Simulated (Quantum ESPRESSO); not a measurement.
# Trilayer MgCl2: surface electronic structure, part 2 of 4

Wanted: the bands by layer, the work function or ionisation potential, and valence spectra of trilayer MgCl2.

Quantum ESPRESSO 7.5; DFT, PBEsol, plane waves, ultrasoft GBRV pseudopotentials, scalar-relativistic.

So far, gap on the k-mesh (eV): step 2 (relaxing the atoms) 4.94.

## (3) Self-consistent run

The self-consistent run comes first.

Contents of scf.in:

```
&control
  calculation = 'scf'
  prefix = 'pes'
  outdir = './tmp'
  pseudo_dir = './pp'
  tprnfor = .true.
/
&system
  ibrav = 0
  nat = 9
  ntyp = 2
  ecutwfc = 40.0
  ecutrho = 200.0
  occupations = 'smearing'
  nbnd = 50
  smearing = 'fd'
  degauss = 0.00147
/
&electrons
  conv_thr = 5.4e-08
  mixing_beta = 0.3
  electron_maxstep = 120
  mixing_mode = 'local-TF'
/
ATOMIC_SPECIES
Cl 35.4500 cl_pbesol_v1.4.uspp.F.UPF
Mg 24.3050 mg_pbesol_v1.4.uspp.F.UPF
CELL_PARAMETERS angstrom
 3.933483200 0.000000000 0.000000000
 0.000000000 3.933483200 0.000000000
 0.000000000 0.000000000 28.990612950
ATOMIC_POSITIONS crystal
Cl 0.000000000 0.500000000 0.713485270
Mg 0.500000000 0.500000000 0.668621200
Cl 0.500000000 0.000000000 0.624192670
Cl 0.000000000 0.500000000 0.544530800
Mg 0.500000000 0.500000000 0.500000000
Cl 0.500000000 0.000000000 0.455469200
Cl 0.000000000 0.500000000 0.375807330
Mg 0.500000000 0.500000000 0.331378800
Cl 0.500000000 0.000000000 0.286514730
K_POINTS automatic
8 8 1 0 0 0
```

Launch:

```console
OMP_NUM_THREADS=1 mpirun -n 4 pw.x -nk 4 -in scf.in > scf.out
```

What it wrote:

```text
[banner, memory and clock lines left out]
Program PWSCF v.7.5 starts

          URL

     Message from routine setup:
     using ibrav=0 with symmetry is DISCOURAGED, use correct ibrav instead

     G-vector sticks info

     bravais-lattice index     =            0
     lattice parameter (alat)  =       7.4332  a.u.
     unit-cell volume          =    3026.9734 (a.u.)^3
     number of atoms/cell      =            9
     number of atomic types    =            2
     number of electrons       =        72.00
     number of Kohn-Sham states=           50
     kinetic-energy cutoff     =      40.0000  Ry
     charge density cutoff     =     200.0000  Ry
     scf convergence threshold =      5.4E-08
     mixing beta               =       0.3000
     number of iterations used =            8  local-TF  mixing
     Exchange-correlation= SLA  PW   PSX  PSC
                           (   1   4  10   8   0   0   0)

     celldm(1)=   7.433206  celldm(2)=   0.000000  celldm(3)=   0.000000
     celldm(4)=   0.000000  celldm(5)=   0.000000  celldm(6)=   0.000000

     crystal axes: (cart. coord. in units of alat)
               a(1) = (   1.000000   0.000000   0.000000 )
               a(2) = (   0.000000   1.000000   0.000000 )
               a(3) = (   0.000000   0.000000   7.370214 )

     reciprocal axes: (cart. coord. in units 2 pi/alat)
               b(1) = (  1.000000  0.000000  0.000000 )
               b(2) = (  0.000000  1.000000  0.000000 )
               b(3) = (  0.000000  0.000000  0.135681 )

     PseudoPot. # 1 for Cl read from file:
     ./pp/cl_pbesol_v1.4.uspp.F.UPF
     Pseudo is Ultrasoft + core correction, Zval =  7.0
     Generated by new atomic code, or converted to UPF format
     Using radial grid of  909 points,  6 beta functions with:
                l(1) =   0
                l(2) =   0
                l(3) =   1
                l(4) =   1
                l(5) =   2
                l(6) =   2
     Q(r) pseudized with  8 coefficients,  rinner =    1.300   1.300   1.300
                                                       1.300   1.300

     PseudoPot. # 2 for Mg read from file:
     ./pp/mg_pbesol_v1.4.uspp.F.UPF
     Pseudo is Ultrasoft, Zval = 10.0
     Generated by new atomic code, or converted to UPF format
     Using radial grid of  821 points,  7 beta functions with:
                l(1) =   0
                l(2) =   0
                l(3) =   0
                l(4) =   1
                l(5) =   1
                l(6) =   2
                l(7) =   2
     Q(r) pseudized with  8 coefficients,  rinner =    1.200   1.200   1.200
                                                       1.200   1.200

     atomic species   valence    mass     pseudopotential
     Cl                7.00    35.45000     Cl( 1.00)
     Mg               10.00    24.30500     Mg( 1.00)

      8 Sym. Ops. (no inversion) found

   Cartesian axes

     site n.     atom                  positions (alat units)
         1        Cl     tau(   1) = (   0.0000000   0.5000000   5.2585391  )
         2        Mg     tau(   2) = (   0.5000000   0.5000000   4.9278813  )
         3        Cl     tau(   3) = (   0.5000000   0.0000000   4.6004336  )
         4        Cl     tau(   4) = (   0.0000000   0.5000000   4.0133085  )
         5        Mg     tau(   5) = (   0.5000000   0.5000000   3.6851070  )
         6        Cl     tau(   6) = (   0.5000000   0.0000000   3.3569055  )
         7        Cl     tau(   7) = (   0.0000000   0.5000000   2.7697804  )
         8        Mg     tau(   8) = (   0.5000000   0.5000000   2.4423327  )
         9        Cl     tau(   9) = (   0.5000000   0.0000000   2.1116749  )

     number of k points=    15  Fermi-Dirac smearing, width (Ry)=  0.0015
                       cart. coord. in units 2pi/alat
        k(    1) = (   0.0000000   0.0000000   0.0000000), wk =   0.0312500
        k(    2) = (   0.0000000   0.1250000   0.0000000), wk =   0.1250000
        k(    3) = (   0.0000000   0.2500000   0.0000000), wk =   0.1250000
        k(    4) = (   0.0000000   0.3750000   0.0000000), wk =   0.1250000
        k(    5) = (   0.0000000  -0.5000000   0.0000000), wk =   0.0625000
        k(    6) = (   0.1250000   0.1250000   0.0000000), wk =   0.1250000
        k(    7) = (   0.1250000   0.2500000   0.0000000), wk =   0.2500000
        k(    8) = (   0.1250000   0.3750000   0.0000000), wk =   0.2500000
        k(    9) = (   0.1250000  -0.5000000   0.0000000), wk =   0.1250000
        k(   10) = (   0.2500000   0.2500000   0.0000000), wk =   0.1250000
        k(   11) = (   0.2500000   0.3750000   0.0000000), wk =   0.2500000
        k(   12) = (   0.2500000  -0.5000000   0.0000000), wk =   0.1250000
        k(   13) = (   0.3750000   0.3750000   0.0000000), wk =   0.1250000
        k(   14) = (   0.3750000  -0.5000000   0.0000000), wk =   0.1250000
        k(   15) = (  -0.5000000  -0.5000000   0.0000000), wk =   0.0312500

     Dense  grid:   144675 G-vectors     FFT dimensions: (  36,  36, 250)

     Smooth grid:   103325 G-vectors     FFT dimensions: (  30,  30, 225)

     Initial potential from superposition of free atoms

     starting charge      71.0993, renormalised to      72.0000

     negative rho (up, down):  9.625E-02 0.000E+00
     Starting wfcs are   39 randomized atomic wfcs +   11 random wfcs

     per-process dynamical memory:   148.7 Mb

     Self-consistent Calculation

     iteration #  1     ecut=    40.00 Ry     beta= 0.30
     Davidson diagonalization with overlap
     ethr =  1.00E-02,  avg # of iterations =  8.1

     Threshold (ethr) on eigenvalues was too large:
     Diagonalizing with lowered threshold

     Davidson diagonalization with overlap
     ethr =  4.42E-04,  avg # of iterations =  4.0

     negative rho (up, down):  9.710E-02 0.000E+00

     total energy              =    -575.80469539 Ry
     estimated scf accuracy    <       0.31634139 Ry

     iteration #  2     ecut=    40.00 Ry     beta= 0.30
     Davidson diagonalization with overlap
     ethr =  4.39E-04,  avg # of iterations =  1.1

     negative rho (up, down):  9.845E-02 0.000E+00

     total energy              =    -575.69492373 Ry
     estimated scf accuracy    <       0.20754873 Ry

     iteration #  3     ecut=    40.00 Ry     beta= 0.30
     Davidson diagonalization with overlap
     ethr =  2.88E-04,  avg # of iterations =  6.0

     negative rho (up, down):  9.548E-02 0.000E+00

     total energy              =    -575.72590387 Ry
     estimated scf accuracy    <       0.01741701 Ry

     iteration #  4     ecut=    40.00 Ry     beta= 0.30
     Davidson diagonalization with overlap
     ethr =  2.42E-05,  avg # of iterations = 11.0

     negative rho (up, down):  8.749E-02 0.000E+00

     total energy              =    -575.71996638 Ry
     estimated scf accuracy    <       0.01068818 Ry

     iteration #  5     ecut=    40.00 Ry     beta= 0.30
     Davidson diagonalization with overlap
     ethr =  1.48E-05,  avg # of iterations =  4.1

     negative rho (up, down):  8.832E-02 0.000E+00

     total energy              =    -575.72119606 Ry
     estimated scf accuracy    <       0.00050364 Ry

     iteration #  6     ecut=    40.00 Ry     beta= 0.30
     Davidson diagonalization with overlap
     c_bands:  1 eigenvalues not converged
     ethr =  7.00E-07,  avg # of iterations =  8.9

     negative rho (up, down):  9.290E-02 0.000E+00

     total energy              =    -575.72126752 Ry
     estimated scf accuracy    <       0.00027577 Ry

     iteration #  7     ecut=    40.00 Ry     beta= 0.30
     Davidson diagonalization with overlap
     ethr =  3.83E-07,  avg # of iterations =  6.0

     negative rho (up, down):  9.330E-02 0.000E+00

     total energy              =    -575.72129886 Ry
     estimated scf accuracy    <       0.00001934 Ry

     iteration #  8     ecut=    40.00 Ry     beta= 0.30
     Davidson diagonalization with overlap
     ethr =  2.69E-08,  avg # of iterations =  4.0

     negative rho (up, down):  9.187E-02 0.000E+00

     total energy              =    -575.72130194 Ry
     estimated scf accuracy    <       0.00000611 Ry

     iteration #  9     ecut=    40.00 Ry     beta= 0.30
     Davidson diagonalization with overlap
     ethr =  8.49E-09,  avg # of iterations =  2.0

     negative rho (up, down):  9.166E-02 0.000E+00

     total energy              =    -575.72130171 Ry
     estimated scf accuracy    <       0.00000147 Ry

     iteration # 10     ecut=    40.00 Ry     beta= 0.30
     Davidson diagonalization with overlap
     ethr =  2.04E-09,  avg # of iterations =  1.1

     negative rho (up, down):  9.167E-02 0.000E+00

     total energy              =    -575.72129797 Ry
     estimated scf accuracy    <       0.00000113 Ry

     iteration # 11     ecut=    40.00 Ry     beta= 0.30
     Davidson diagonalization with overlap
     ethr =  1.57E-09,  avg # of iterations =  5.4

     negative rho (up, down):  9.161E-02 0.000E+00

     total energy              =    -575.72129793 Ry
     estimated scf accuracy    <       0.00000016 Ry

     iteration # 12     ecut=    40.00 Ry     beta= 0.30
     Davidson diagonalization with overlap
     ethr =  2.17E-10,  avg # of iterations =  1.5

     negative rho (up, down):  9.147E-02 0.000E+00

     total energy              =    -575.72129791 Ry
     estimated scf accuracy    <       0.00000011 Ry

     iteration # 13     ecut=    40.00 Ry     beta= 0.30
     Davidson diagonalization with overlap
     ethr =  1.50E-10,  avg # of iterations =  2.0

     negative rho (up, down):  9.145E-02 0.000E+00

     End of self-consistent calculation

          k = 0.0000 0.0000 0.0000 ( 13063 PWs)   bands (ev):

   -76.5905 -76.5739 -76.5739 -43.5724 -43.5557 -43.5557 -43.5452 -43.5452
   -43.5298 -43.5298 -43.5272 -43.5272 -16.7363 -16.6219 -16.4792 -16.2757
   -16.1453 -16.0657  -5.6347  -5.4632  -5.2453  -5.0278  -5.0278  -4.9437
    -4.9437  -4.8343  -4.8343  -4.6040  -4.1739  -3.8019  -3.7254  -3.7254
    -3.6301  -3.6301  -3.5514  -3.5514   1.3924   1.8734   2.5335   2.7415
     3.1025   3.1594   4.2190   4.3925   4.7442   5.0217   5.1829   5.7972
     6.0122   6.7405

          k = 0.0000 0.1250 0.0000 ( 13001 PWs)   bands (ev):

   -76.5905 -76.5739 -76.5739 -43.5723 -43.5557 -43.5557 -43.5455 -43.5452
   -43.5301 -43.5298 -43.5275 -43.5272 -16.6972 -16.5887 -16.4543 -16.2647
   -16.1446 -16.0735  -5.6345  -5.5792  -5.4855  -5.1599  -5.0453  -4.9961
    -4.9674  -4.9200  -4.8156  -4.4846  -4.2572  -3.9394  -3.7306  -3.7060
    -3.6609  -3.6251  -3.6220  -3.5556   1.7342   2.1392   2.7146   2.9825
     3.2679   3.4483   4.3632   4.5309   4.9583   5.1516   5.3611   5.8487
     6.1106   6.6554

          k = 0.0000 0.2500 0.0000 ( 12957 PWs)   bands (ev):

   -76.5905 -76.5739 -76.5739 -43.5723 -43.5556 -43.5556 -43.5462 -43.5451
   -43.5308 -43.5297 -43.5282 -43.5271 -16.5907 -16.5003 -16.3911 -16.2404
   -16.1500 -16.1031  -6.0695  -5.9122  -5.7235  -5.3219  -5.2446  -5.0542
    -4.9155  -4.8621  -4.7685  -4.4336  -4.3606  -4.2292  -3.9097  -3.6982
[...]
6.3746   6.5754

          k = 0.0000 0.3750 0.0000 ( 12907 PWs)   bands (ev):

[...]
6.0971   6.5799

          k = 0.0000-0.5000 0.0000 ( 12894 PWs)   bands (ev):

[...]
6.3010   6.4944

          k = 0.1250 0.1250 0.0000 ( 13003 PWs)   bands (ev):

[...]
6.1518   6.3694

          k = 0.1250 0.2500 0.0000 ( 12941 PWs)   bands (ev):

[...]
6.1008   6.1762

          k = 0.1250 0.3750 0.0000 ( 12925 PWs)   bands (ev):

[...]
6.1326   6.2086

          k = 0.1250-0.5000 0.0000 ( 12876 PWs)   bands (ev):

[...]
6.2875   6.3415

          k = 0.2500 0.2500 0.0000 ( 12927 PWs)   bands (ev):

[...]
5.7670   6.1559

          k = 0.2500 0.3750 0.0000 ( 12928 PWs)   bands (ev):

[...]
6.1464   6.3594

          k = 0.2500-0.5000 0.0000 ( 12916 PWs)   bands (ev):

[...]
6.2706   6.3973

          k = 0.3750 0.3750 0.0000 ( 12912 PWs)   bands (ev):

[...]
6.3989   6.4982

          k = 0.3750-0.5000 0.0000 ( 12852 PWs)   bands (ev):

[...]
-4.4060  -4.0886  -3.8314  -3.6436   3.2217   3.2499   3.6827   3.7306
     4.2671   4.3456   4.6881   4.9762   5.1455   5.9724   6.1818   6.4165
     6.6539   6.9521

          k =-0.5000-0.5000 0.0000 ( 12860 PWs)   bands (ev):

   -76.5904 -76.5738 -76.5738 -43.5719 -43.5552 -43.5552 -43.5471 -43.5471
   -43.5317 -43.5317 -43.5291 -43.5291 -16.1800 -16.1800 -16.1740 -16.1740
   -16.1005 -16.1005  -6.7599  -6.5385  -6.2730  -5.6340  -5.3010  -5.2020
    -5.0510  -4.9861  -4.6942  -4.6942  -4.6817  -4.5536  -4.5536  -4.4130
    -4.4130  -4.2548  -3.9045  -3.6418   3.0272   3.0272   3.5455   3.5455
     4.2009   4.2009   4.5003   4.8743   5.2972   5.8104   6.1283   6.5391
     6.9822   7.4688

     the Fermi energy is    -2.8886 ev

!    total energy              =    -575.72129786 Ry
     estimated scf accuracy    <       0.00000003 Ry
     smearing contrib. (-TS)   =      -0.00000000 Ry
     internal energy E=F+TS    =    -575.72129786 Ry

     The total energy is F=E-TS. E is the sum of the following terms:
     one-electron contribution =   -3159.52301545 Ry
     hartree contribution      =    1576.84175684 Ry
     xc contribution           =    -106.19450750 Ry
     ewald contribution        =    1113.15446824 Ry

     convergence has been achieved in  13 iterations

     negative rho (up, down):  9.145E-02 0.000E+00

     Forces acting on atoms (cartesian axes, Ry/au):

     atom    1 type  1   force =     0.00000000    0.00000000    0.00152384
     atom    2 type  2   force =     0.00000000    0.00000000    0.00155760
     atom    3 type  1   force =     0.00000000    0.00000000    0.00017152
     atom    4 type  1   force =     0.00000000    0.00000000   -0.00063273
     atom    5 type  2   force =     0.00000000    0.00000000    0.00000000
     atom    6 type  1   force =     0.00000000    0.00000000    0.00063273
     atom    7 type  1   force =     0.00000000    0.00000000   -0.00017152
     atom    8 type  2   force =     0.00000000    0.00000000   -0.00155760
     atom    9 type  1   force =     0.00000000    0.00000000   -0.00152384

     Total force =     0.003218     Total SCF correction =     0.000736
     SCF correction compared to forces is large: reduce conv_thr to get better values

     XML data file, charge density, pseudopotentials, collected wavefunctions

                                        0.00s GPU  (     333 calls)
```

Wall time 99 s (4 MPI ranks of Arm Neoverse V1, shared host).

This step gave:

```
free energy  : -7833.0873 eV
Fermi energy : -2.889 eV
```

## (4) Planar potential and vacuum level

pp.x writes the bare plus Hartree potential and average.x takes its planar mean, whose flat part in the vacuum is the vacuum level.

Contents of pp.in:

```
&inputpp
  prefix = 'pes'
  outdir = './tmp'
  filplot = 'v.dat'
  plot_num = 11
/
```

Contents of average.in:

```
1
v.dat
1.0
400
3
3.779
```

Launch:

```console
OMP_NUM_THREADS=1 pp.x -in pp.in > pp.out
OMP_NUM_THREADS=1 average.x < average.in > average.out
```

What it wrote:

```text
[banner, memory and clock lines left out]
Program POST-PROC v.7.5 starts

          URL

     ./tmp/pes.save/

     IMPORTANT: XC functional enforced from input :
     Exchange-correlation= PBESOL
                           (   1   4  10   8   0   0   0)
     Any further DFT definition will be discarded
     Please, verify this is what you really want

     G-vector sticks info

     negative rho (up, down):  9.145E-02 0.000E+00

     Calling punch_plot, plot_num =  11
     Writing data to file  v.dat
     Message from routine chdens:
     namelist plot not found or invalid, exiting
```

Run time: 2.9 s. Hardware: 1 MPI rank.

This step gave:

- ionisation potential, upper face: 8.047 eV
- upper vacuum level less the lowest empty level (Kohn–Sham affinity): 3.108 eV
- ionisation potential, lower face: 8.047 eV

The planar mean, electrostatic potential oscillates, so the rows of the table below give means over windows of 2 Å about each position, cut where the curve ends. Its maxima inside the range that stand out by 2 % of the span (Å: eV): 9.0: 0.851, 10.2: 0.742, 12.0: 6.91, 13.9: 0.768, 15.1: 0.768, 17.0: 6.91, 18.8: 0.742, 20.0: 0.851. Its minima: 8.3: -4.91, 9.6: -1.84, 10.9: -4.93, 13.3: -4.91, 14.5: -1.89, 15.7: -4.91, 18.1: -4.93, 19.4: -1.84, 20.7: -4.91.

From the valence-band maximum. The planar mean, electrostatic potential by z; means over each step:

```csv
z (Å),"planar mean, electrostatic potential (eV)"
0,8.05
2,8.05
4,8.05
6,7.99
8,1.28
10,-1.32
12,3.42
14,-1.55
16,0.866
18,0.474
20,-1.63
22,6.55
24,8.05
26,8.05
28,8.05
```

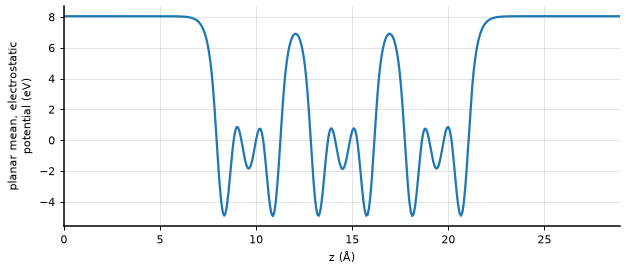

Planar mean, electrostatic potential against z.

[end of part 2 of 4]

[Logs are printed without paths, hosts, clocks, repeated set-up lines and the standing remarks that a program may print on its own settings, such as how far it seeks lower states.]

[Hosts, paths, dates, database ids (printed as entryN), source tags and the programs' standing remarks are cut or masked in the printed files.]

[Maps of the electrostatic potential energy from the unnamed code leave out the sawtooth potential of an applied field or a dipole correction, so their vacuum need not be flat; work functions include it.]
